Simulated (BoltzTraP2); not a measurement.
# GaN: S against the chemical potential

GaN in the hexagonal space group P6₃mc, a = 3.180 Å and c = 5.166 Å. Bands from Quantum ESPRESSO with LDA, interpolated and summed by BoltzTraP2 with a constant relaxation time.

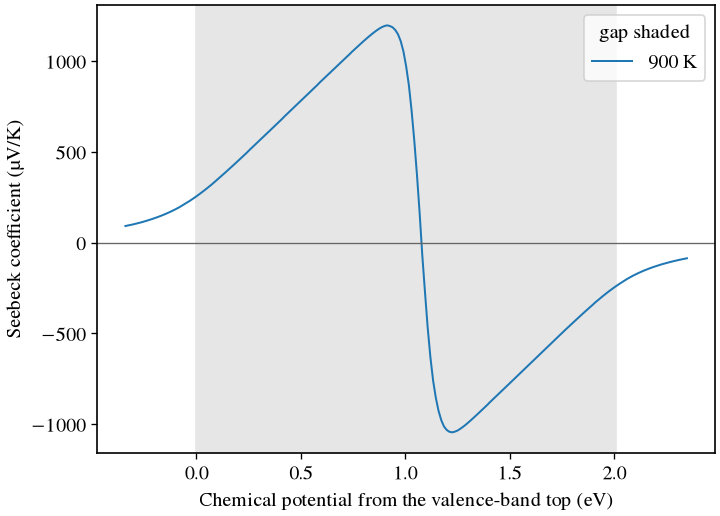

At 900 K S reaches 1197 µV/K on the hole side of the gap and −1045 µV/K on the electron side. It passes through zero at 1.08 eV, where the parts of holes and electrons cancel, close to the middle of the gap. The rule of Goldsmid and Sharp, E_g ≈ 2e|S|T at the largest |S|, gives 2.15 eV; the gap of these bands is 2.01 eV. LDA tends to make gaps too small, and the peaks with them.

Values given without a source come from calculations.

Measured cost of this study's runs, whether or not they are used above (LDA, GaN, 4 atoms), on shared hosts:

| program | run | k-mesh | cutoff | dense mesh | hardware | wall time |
| --- | --- | --- | --- | --- | --- | --- |
| Quantum ESPRESSO's pw.x | SCF | 12×12×6 | 84 Ry | – | 8 MPI ranks of Arm Neoverse V2 | 17 s |
| Quantum ESPRESSO's pw.x | states at fixed density | 18×18×10 | 84 Ry | 18×18×10 | 8 MPI ranks of Arm Neoverse V2 | 22 s |
| BoltzTraP2 | BoltzTraP2 interpolation and integration | – | – | 18×18×10 | 8 threads of Arm Neoverse V2 | 4.3 s |

Each time is that of one step. Some steps read the files of earlier runs, which need not all be listed here.

[This study's Quantum ESPRESSO runs used version 7.5.]
